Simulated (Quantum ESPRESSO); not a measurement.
# Neighbours in CaB₆, shell by shell

CaB₆, cubic, space group Pm3̄m (No. 221); a = 4.130 Å. This is the relaxed structure, by PBEsol in Quantum ESPRESSO.

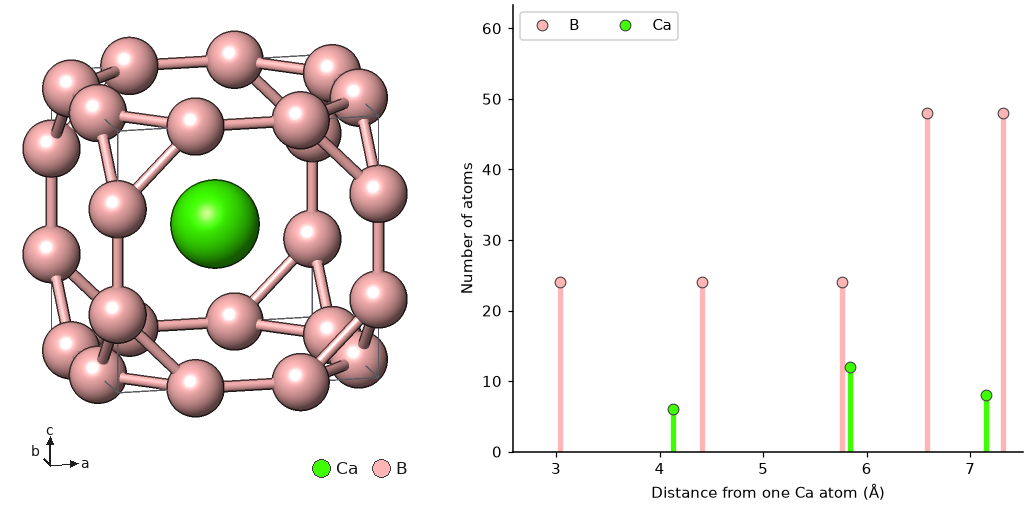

Counting outward from one Ca, the atoms come in shells: 24 B at 3.04 Å, 6 Ca at 4.13 Å, 24 B at 4.40 Å and 24 B at 5.76 Å. A pair distribution function has its peaks at these distances, each broadened by the atoms' motion. The nearest other Ca atoms lie 4.13 Å away, 1.36 times as far as the first shell.

| distance (Å) | element | atoms |
| --- | --- | --- |
| 3.036 | B | 24 |
| 4.130 | Ca | 6 |
| 4.405 | B | 24 |
| 5.757 | B | 24 |
| 5.840 | Ca | 12 |
| 6.583 | B | 48 |
| 7.153 | Ca | 8 |
| 7.315 | B | 48 |

The run (Quantum ESPRESSO's pw.x, cell relaxation, PBEsol, CaB6, 7 atoms, k-mesh 6×6×6, cutoff 1034 eV) took 58 s on 4 MPI ranks of Arm Neoverse V1, shared host.

[This study's Quantum ESPRESSO runs used version 7.5.]
